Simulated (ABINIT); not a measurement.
# A GW chain in ABINIT: AlP (F-43m), part 2 of 3

Aim: the G0W0 gap of AlP (F-43m) on LDA, step by step.

ABINIT 10.8.3; LDA and many-body steps on it, plane waves. Known limits of the many-body steps: not at the basis limit; coarse k mesh.

So far. Step 2 (Ground state): The gap is indirect, with the least direct gap 1.56 eV higher.

**3. Bands along the symmetry lines**

Level of this step: DFT, LDA, plane waves, norm-conserving pseudopotentials (ABINIT).

The cheap functional maps the bands first; the places of the edges decide which points the dearer methods must see.

File run.abi:

```
acell 3*1.0 Angstrom
rprim 
  -0.000000000000 2.736483713000 2.736483713000
  2.736483713000 -0.000000000000 2.736483713000
  2.736483713000 2.736483713000 -0.000000000000
ntypat 2
znucl 13 15
natom 2
typat 1 2
xred 
  0.000000000000 0.000000000000 0.000000000000
  0.750000000000 0.750000000000 0.750000000000
pp_dirpath "pseudos"
pseudos "Al.upf, P.upf"
ecut 18
iscf -2
irdden 1
kptopt 0
nkpt 50
kpt 
  0.00000000 0.00000000 0.00000000
  -0.06250000 -0.06250000 0.00000000
  -0.12500000 -0.12500000 0.00000000
  -0.18750000 -0.18750000 0.00000000
  -0.25000000 -0.25000000 0.00000000
  -0.31250000 -0.31250000 0.00000000
  -0.37500000 -0.37500000 0.00000000
  -0.43750000 -0.43750000 0.00000000
  -0.50000000 -0.50000000 0.00000000
  -0.48437500 -0.48437500 0.03125000
  -0.46875000 -0.46875000 0.06250000
  -0.45312500 -0.45312500 0.09375000
  -0.43750000 -0.43750000 0.12500000
  -0.42187500 -0.42187500 0.15625000
  -0.40625000 -0.40625000 0.18750000
  -0.39062500 -0.39062500 0.21875000
  -0.37500000 -0.37500000 0.25000000
  -0.37500000 0.00000000 0.37500000
  -0.32812500 0.00000000 0.32812500
  -0.28125000 0.00000000 0.28125000
  -0.23437500 0.00000000 0.23437500
  -0.18750000 0.00000000 0.18750000
  -0.14062500 0.00000000 0.14062500
  -0.09375000 0.00000000 0.09375000
  -0.04687500 0.00000000 0.04687500
  0.00000000 0.00000000 0.00000000
  0.00000000 0.00000000 0.06250000
  0.00000000 0.00000000 0.12500000
  0.00000000 0.00000000 0.18750000
  0.00000000 0.00000000 0.25000000
  0.00000000 0.00000000 0.31250000
  0.00000000 0.00000000 0.37500000
  0.00000000 0.00000000 0.43750000
  0.00000000 0.00000000 0.50000000
  -0.06250000 -0.03125000 0.46875000
  -0.12500000 -0.06250000 0.43750000
  -0.18750000 -0.09375000 0.40625000
  -0.25000000 -0.12500000 0.37500000
  -0.31250000 -0.15625000 0.34375000
  -0.37500000 -0.18750000 0.31250000
  -0.43750000 -0.21875000 0.28125000
  -0.50000000 -0.25000000 0.25000000
  -0.50000000 -0.28125000 0.21875000
  -0.50000000 -0.31250000 0.18750000
  -0.50000000 -0.34375000 0.15625000
  -0.50000000 -0.37500000 0.12500000
  -0.50000000 -0.40625000 0.09375000
  -0.50000000 -0.43750000 0.06250000
  -0.50000000 -0.46875000 0.03125000
  -0.50000000 -0.50000000 0.00000000
istwfk *1
nband 14
nbdbuf 5
tolwfr 1e-07
nstep 50
prtwf 0
prtvol 0
indata_prefix "in"
outdata_prefix "out"
tmpdata_prefix "tmp"
```

Launch:

```sh
$ OMP_NUM_THREADS=1 mpirun -n 4 abinit run.abi > log
```

Numbers of over 12 decimals in the logs are rounded to 6 here.

The log of the run:

```text
.Version 10.8.3 of ABINIT. v10.8.2 released Aug 2026.

 Symmetries : space group F-4 3 m (#216); Bravais cF (face-center cubic)
[... echo of the input left out ...]
== DATASET  1 ==================================================================
-   mpi_nproc: 4, omp_nthreads: 1 (-1 if OMP is not activated)

--- !DatasetInfo
iteration_state: {dtset: 1, }
dimensions: {natom: 2, nkpt: 50, mband: 14, nsppol: 1, nspinor: 1, nspden: 1, mpw: 1036, }
cutoff_energies: {ecut:  18.0, pawecutdg:  -1.0, }
electrons: {nelect:   8.00000000E+00, charge:   0.00000000E+00, occopt:   1.00000000E+00, tsmear:   1.00000000E-02, }

 Real(R)+Recip(G) space primitive vectors, cartesian coordinates (Bohr,Bohr^-1):
 R(1)=  0.0000000  5.1712048  5.1712048  G(1)= -0.0966893  0.0966893  0.0966893
 R(2)=  5.1712048  0.0000000  5.1712048  G(2)=  0.0966893 -0.0966893  0.0966893
 R(3)=  5.1712048  5.1712048  0.0000000  G(3)=  0.0966893  0.0966893 -0.0966893
 Unit cell volume ucvol=  2.7657008E+02 bohr^3
 Angles (23,13,12)=  6.00000000E+01  6.00000000E+01  6.00000000E+01 degrees

 getcut: wavevector=  0.0000  0.0000  0.0000  ngfft=  30  30  30
         ecut(hartree)=     18.000   => boxcut(ratio)=   2.15028

--- Pseudopotential description ------------------------------------------------
- Al Generated using ONCVPSP code by D. R. Hamann
- 13.00000   3.00000  180309                  znucl, zion, pspdat
12 -1012 2 -1 1854                            pspcod,pspxc,lmax,lloc,mmax
     nproj     2     2     2
  pspatm : epsatm=    0.57439143
         --- l  ekb(1:nproj) -->
             0    5.725870    0.726131
             1    6.190420    0.914022
             2   -4.229503   -0.925599
 pspatm: atomic psp has been read  and splines computed

- P Generated using ONCVPSP code by D. R. Hamann
- 15.00000   5.00000  180309                  znucl, zion, pspdat
12 -1012 2 -1 1298                            pspcod,pspxc,lmax,lloc,mmax
     nproj     2     2     2
  pspatm : epsatm=    7.03163270
         --- l  ekb(1:nproj) -->
[...]
pspatm: atomic psp has been read  and splines computed

--------------------------------------------------------------------------------

================================================================================
 prteigrs : about to open file out_EIG
 Non-SCF case, kpt    1 (  0.00000  0.00000  0.00000), residuals and eigenvalues=
  3.65E-08  5.35E-08  3.09E-08  5.02E-08  7.92E-08  5.37E-08  3.26E-08  5.34E-08
  6.20E-08  5.18E-08  2.45E-08  2.65E-08  5.05E-08  3.75E-07
 -2.7364E-01  1.4801E-01  1.4801E-01  1.4801E-01  2.5926E-01  3.1210E-01
  3.1210E-01  3.1210E-01  4.7124E-01  4.7124E-01  5.1273E-01  5.9177E-01
  5.9177E-01  5.9177E-01
 Non-SCF case, kpt    2 ( -0.06250 -0.06250  0.00000), residuals and eigenvalues=
  3.78E-08  1.77E-08  2.31E-08  4.83E-08  6.32E-08  7.72E-08  2.48E-08  9.16E-08
[...]
5.9614E-01  6.0352E-01
 Non-SCF case, kpt    3 ( -0.12500 -0.12500  0.00000), residuals and eigenvalues=
  2.83E-08  8.04E-08  9.81E-09  3.38E-08  1.63E-08  4.33E-08  2.29E-08  6.48E-08
[...]
6.0913E-01  6.2458E-01
[...]
Non-SCF case, kpt   49 ( -0.50000 -0.46875  0.03125), residuals and eigenvalues=
[...]
6.7768E-01  6.9750E-01
 Non-SCF case, kpt   50 ( -0.50000 -0.50000  0.00000), residuals and eigenvalues=
[...]
6.7287E-01  6.9253E-01

--- !ResultsGS
iteration_state: {dtset: 1, }
comment   : Summary of ground state results
lattice_vectors:
- [ -0.0000000,   5.1712048,   5.1712048, ]
- [  5.1712048,  -0.0000000,   5.1712048, ]
- [  5.1712048,   5.1712048,  -0.0000000, ]
lattice_lengths: [   7.31319,    7.31319,    7.31319, ]
lattice_angles: [ 60.000,  60.000,  60.000, ] # degrees, (23, 13, 12)
lattice_volume:   2.7657008E+02
convergence: {deltae:  0.000E+00, res2:  0.000E+00, residm:  9.909E-08, diffor:  0.000E+00, }
etotal    :  -9.36159986E+00
entropy   :   0.00000000E+00
fermie    :   1.48008836E-01
cartesian_stress_tensor: null
pressure_GPa: null
xred      :
- [  0.0000E+00,   0.0000E+00,   0.0000E+00, Al]
- [  7.5000E-01,   7.5000E-01,   7.5000E-01,  P]
cartesian_forces: null
force_length_stats: {min: null, max: null, mean: null, }

 Integrated electronic density in atomic spheres:
 ------------------------------------------------
 Atom  Sphere_radius  Integrated_density
[...]
================================================================================

 ----iterations are completed or convergence reached----

 Mean square residual over all n,k,spin=   52.352E-09; max=  99.091E-09
 reduced coordinates (array xred) for    2 atoms
       0.000000000000      0.000000000000      0.000000000000
       0.750000000000      0.750000000000      0.750000000000

 cartesian coordinates (angstrom) at end:
    1      0.000000     0.000000     0.000000
    2      4.104726     4.104726     4.104726
 length scales=  1.889726125908  1.889726125908  1.889726125908 bohr
              =  1.000000000000  1.000000000000  1.000000000000 angstroms
 prteigrs : about to open file out_EIG
 Eigenvalues (hartree) for nkpt=  50  k points:
 kpt#   1, nband= 14, wtk=  1.00000, kpt=  0.0000  0.0000  0.0000 (reduced coord)
[...]
kpt#   2, nband= 14, wtk=  1.00000, kpt= -0.0625 -0.0625  0.0000 (reduced coord)
[...]
kpt#   3, nband= 14, wtk=  1.00000, kpt= -0.1250 -0.1250  0.0000 (reduced coord)
[...]
kpt#  49, nband= 14, wtk=  1.00000, kpt= -0.5000 -0.4687  0.0313 (reduced coord)
  -0.18771   -0.04752    0.06898    0.06932    0.20470    0.23692    0.53645    0.54342
   0.56145    0.58511    0.60232    0.62609    0.67768    0.69750
 kpt#  50, nband= 14, wtk=  1.00000, kpt= -0.5000 -0.5000  0.0000 (reduced coord)
  -0.18777   -0.04794    0.07066    0.07066    0.20179    0.23395    0.54557    0.54557
   0.57880    0.58748    0.58748    0.61874    0.67287    0.69253

== END DATASET(S) ==============================================================
================================================================================

 -outvars: echo values of variables after computation  --------
            nband          14
             nkpt          50
          spgroup         216
 [... the other variables as echoed above ...]

 Calculation completed.
```

Wall time 3.6 s (4 MPI ranks of Arm Neoverse V2, shared host); peak memory 0.24 GiB; 14 s of CPU time.

This step gave:

```
gap                        : 1.463 eV
k of the valence top       : 0, 0, 0
k of the conduction bottom : -0.5, -0.5, 0
least direct gap           : 3.027 eV
```

The gap is 1.463 eV, as in the run before at this level.

Electronic bands along the path, in eV, zero at the top of the highest filled band; v1 is the highest filled band, c1 the lowest empty one:

```tsv
point	v4	v3	v2	v1	c1	c2	c3	c4
Γ	-11.47	0.00	0.00	0.00	3.03	4.47	4.47	4.47
X	-9.14	-5.33	-2.10	-2.10	1.46	2.34	10.82	10.82
U	-9.17	-5.05	-3.44	-1.74	2.31	4.99	8.33	8.56
jump to K	-9.17	-5.05	-3.44	-1.74	2.31	4.99	8.33	8.56
Γ	-11.47	0.00	0.00	0.00	3.03	4.47	4.47	4.47
L	-9.80	-5.55	-0.76	-0.76	2.63	4.74	4.74	8.06
W	-9.09	-4.94	-3.18	-2.83	4.23	5.80	6.02	6.23
X	-9.14	-5.33	-2.10	-2.10	1.46	2.34	10.82	10.82
```

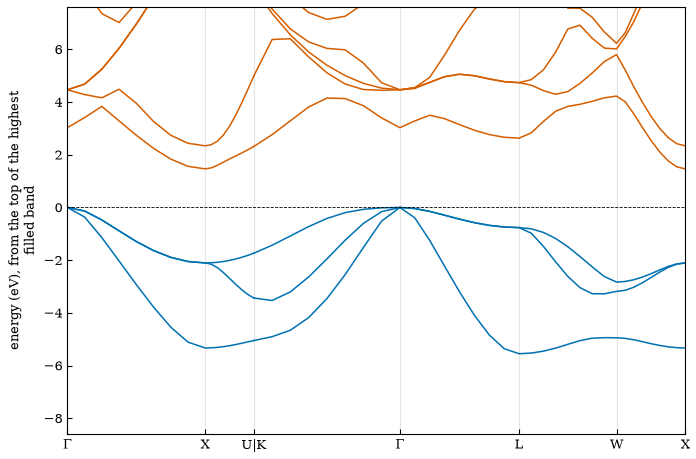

Electronic bands along the path; lines of filled and empty bands in two colours.

**4. Empty states on the mesh, 4×4×4 mesh, 209 bands**

The sums over transitions need many empty states on a uniform mesh; this step solves for them.

File run.abi:

```
acell 3*1.0 Angstrom
rprim 
  -0.000000000000 2.736483713000 2.736483713000
  2.736483713000 -0.000000000000 2.736483713000
  2.736483713000 2.736483713000 -0.000000000000
ntypat 2
znucl 13 15
natom 2
typat 1 2
xred 
  0.000000000000 0.000000000000 0.000000000000
  0.750000000000 0.750000000000 0.750000000000
pp_dirpath "pseudos"
pseudos "Al.upf, P.upf"
ecut 18
ngkpt 4 4 4
nshiftk 1
shiftk 0 0 0
kptopt 1
chksymbreak 0
irdden 1
istwfk *1
nband 209
prtvol 0
optdriver 6
gwr_task "HDIAGO"
paral_kgb 0
occopt 1
indata_prefix "in"
outdata_prefix "out"
tmpdata_prefix "tmp"
```

The log of the run:

```text
[banner, memory and clock lines left out]
.Version 10.8.3 of ABINIT. v10.8.2 released Aug 2026.

 Symmetries : space group F-4 3 m (#216); Bravais cF (face-center cubic)
[... echo of the input left out ...]
== DATASET  1 ==================================================================
-   mpi_nproc: 4, omp_nthreads: 1 (-1 if OMP is not activated)

--- !DatasetInfo
iteration_state: {dtset: 1, }
dimensions: {natom: 2, nkpt: 8, mband: 209, nsppol: 1, nspinor: 1, nspden: 1, mpw: 1036, }
cutoff_energies: {ecut:  18.0, pawecutdg:  -1.0, }
electrons: {nelect:   8.00000000E+00, charge:   0.00000000E+00, occopt:   1.00000000E+00, tsmear:   1.00000000E-02, }

.Using double precision arithmetic; gwpc =  8

- Reading GS density from: in_DEN

--- Pseudopotential description ------------------------------------------------
- Al Generated using ONCVPSP code by D. R. Hamann
- 13.00000   3.00000  180309                  znucl, zion, pspdat
12 -1012 2 -1 1854                            pspcod,pspxc,lmax,lloc,mmax
     nproj     2     2     2
  pspatm : epsatm=    0.57439143
         --- l  ekb(1:nproj) -->
             0    5.725870    0.726131
             1    6.190420    0.914022
             2   -4.229503   -0.925599
 pspatm: atomic psp has been read  and splines computed

- P Generated using ONCVPSP code by D. R. Hamann
- 15.00000   5.00000  180309                  znucl, zion, pspdat
12 -1012 2 -1 1298                            pspcod,pspxc,lmax,lloc,mmax
     nproj     2     2     2
  pspatm : epsatm=    7.03163270
         --- l  ekb(1:nproj) -->
             0    6.795192    1.078292
             1    3.452929    0.907117
             2   -3.024864   -0.802189
 pspatm: atomic psp has been read  and splines computed

   6.08481930E+01                                ecore*ucvol(ha*bohr**3)

 Total charge density [el/Bohr^3]
)     Maximum=    1.2375E-01  at reduced coord.    0.8000    0.8333    0.8333
)     Minimum=    1.3567E-03  at reduced coord.    0.0000    0.0000    0.0000
   Integrated=    8.0000E+00

 === KS gaps after direct diagonalization ===
 Indirect band gap semiconductor
 Fundamental gap:     1.463 (eV)
   VBM:     4.028 (eV) at k: [ 0.0000E+00,  0.0000E+00,  0.0000E+00]
   CBM:     5.491 (eV) at k: [ 5.0000E-01,  5.0000E-01,  0.0000E+00]
 Direct gap:         3.027 (eV) at k: [ 0.0000E+00,  0.0000E+00,  0.0000E+00]

== END DATASET(S) ==============================================================

 -outvars: echo values of variables after computation  --------
           etotal      0.0000000000E+00
            nband         209
             nkpt           8
          spgroup         216
 [... the other variables as echoed above ...]

 Calculation completed.
```

It took 4.1 s on 4 MPI ranks; peak memory 0.33 GiB; 16 s of CPU time.

Numbers from this step:

* gap: 1.463 eV
* k of the valence top: 0, 0, 0
* k of the conduction bottom: 0.5, 0.5, 0
* least direct gap: 3.027 eV
* k points computed: 8
* lowest point of the top converged band, above the valence top: 150.5686 eV

On this mesh the gap is 1.463 eV.

**5. Screening, 4×4×4 mesh, 201 bands, screening to 244.9 eV**

The RPA dielectric matrix is built and inverted for each q.

This step: RPA screening on LDA, plane waves, norm-conserving pseudopotentials.

run.abi: that of step 4 with these lines changed.

```diff
@@ -20,10 +20,11 @@
 chksymbreak 0
-irdden 1
 istwfk *1
-nband 209
-prtvol 0
-optdriver 6
-gwr_task "HDIAGO"
-paral_kgb 0
 occopt 1
+irdwfk 1
+optdriver 3
+nband 201
+ecuteps 9
+inclvkb 2
+awtr 1
+symchi 1
 indata_prefix "in"
```

The log of the run:

```text
.Version 10.8.3 of ABINIT. v10.8.2 released Aug 2026.

 Symmetries : space group F-4 3 m (#216); Bravais cF (face-center cubic)
[... echo of the input left out ...]
== DATASET  1 ==================================================================
-   mpi_nproc: 4, omp_nthreads: 1 (-1 if OMP is not activated)

--- !DatasetInfo
iteration_state: {dtset: 1, }
dimensions: {natom: 2, nkpt: 8, mband: 201, nsppol: 1, nspinor: 1, nspden: 1, mpw: 1036, }
cutoff_energies: {ecut:  18.0, pawecutdg:  -1.0, }
electrons: {nelect:   8.00000000E+00, charge:   0.00000000E+00, occopt:   1.00000000E+00, tsmear:   1.00000000E-02, }

 SCREENING: Calculation of the susceptibility and dielectric matrices

 Based on a program developped by R.W. Godby, V. Olevano, G. Onida, and L. Reining.
 Incorporated in ABINIT by V. Olevano, G.-M. Rignanese, and M. Torrent.
.Using double precision arithmetic ; gwpc =  8

[... cell and pseudopotentials left out ...]
--------------------------------------------------------------------------------

 ==== K-mesh for the wavefunctions ====
 Number of points in the irreducible wedge :     8
[... list of points left out ...]
 Together with 24 symmetry operations and time-reversal symmetry
 yields    64 points in the full Brillouin Zone.

 ==== Q-mesh for the screening function ====
 Number of points in the irreducible wedge :     8
[... list of points left out ...]
 Together with 24 symmetry operations and time-reversal symmetry
 yields    64 points in the full Brillouin Zone.

 setmesh: FFT mesh size selected  =    24x   24x   24
          total number of points  =        13824

 vcoul_init : cutoff-mode = AUXILIARY_FUNCTION
 q-points for optical limit:   1
     1)      0.000010    0.000020    0.000030

- screening: taking advantage of time-reversal symmetry
- Maximum band index for partially occupied states nbvw = 4
- Remaining bands to be divided among processors   nbcw = 197
- Number of bands treated by each node ~49

 Number of electrons calculated from density =    8.0000; Expected =    8.0000
 average of density, n =  0.028926
 r_s =    2.0209
 omega_plasma =   16.4058 [eV]

 calculating chi0 at frequencies [eV] :
  1    0.000000E+00    0.000000E+00
  2    0.000000E+00    1.640582E+01

--------------------------------------------------------------------------------
  q-point number  1        q = ( 0.000000, 0.000000, 0.000000) [r.l.u.]
--------------------------------------------------------------------------------
[... chi0 elements left out ...]
 For q-point:  0.000010 0.000020 0.000030
  dielectric constant =  11.5668
  dielectric constant without local fields =  13.1260

  Average fulfillment of the sum rule on Im[epsilon] for q-point    1 :     93.04  [%]
[... wings left out ...]
  q-point number  2        q = ( 0.250000, 0.000000, 0.000000) [r.l.u.]
--------------------------------------------------------------------------------
[... chi0 elements left out ...]
  Average fulfillment of the sum rule on Im[epsilon] for q-point    2 :     93.95  [%]

 [... 6 further q-points ...]
```

The job ended after 17 s (4 MPI ranks; peak memory 0.69 GiB).

Numbers from this step:

- ε∞ with local fields, on this mesh, along the program's q direction: 11.57
- the same without local fields: 13.13
- plasma frequency: 16.41 eV
- plane waves in the screening matrix: 339

Local fields lower ε∞ by 12 %. On a Γ-centred mesh this coarse the value itself is usually too large, while a short band sum pulls it down.

[end of part 2 of 3]

[Paths, hosts, dates, memory and timing lines, banners, echoed tables and standing remarks are left out of the program output.]

[Logs are printed without paths, hosts, clocks, repeated set-up lines and the standing remarks that a program may print on its own settings, such as how far it seeks lower states.]

[Runs of the session that timed out or met a known fault of the program may be left out.]

[Hosts, paths, dates, database ids (printed as entryN), source tags and the programs' standing remarks are cut or masked in the printed files.]

[G0W0 gaps are taken among the corrected bands and points alone; a level outside them can change the order at an edge.]

[Where the unnamed code stands beside ABINIT at settings called matched, ABINIT's density can come from a denser mesh and the files from another edition; pairs whose starting gaps differed by over 0.03 eV were left out, so agreement reads better than it is.]
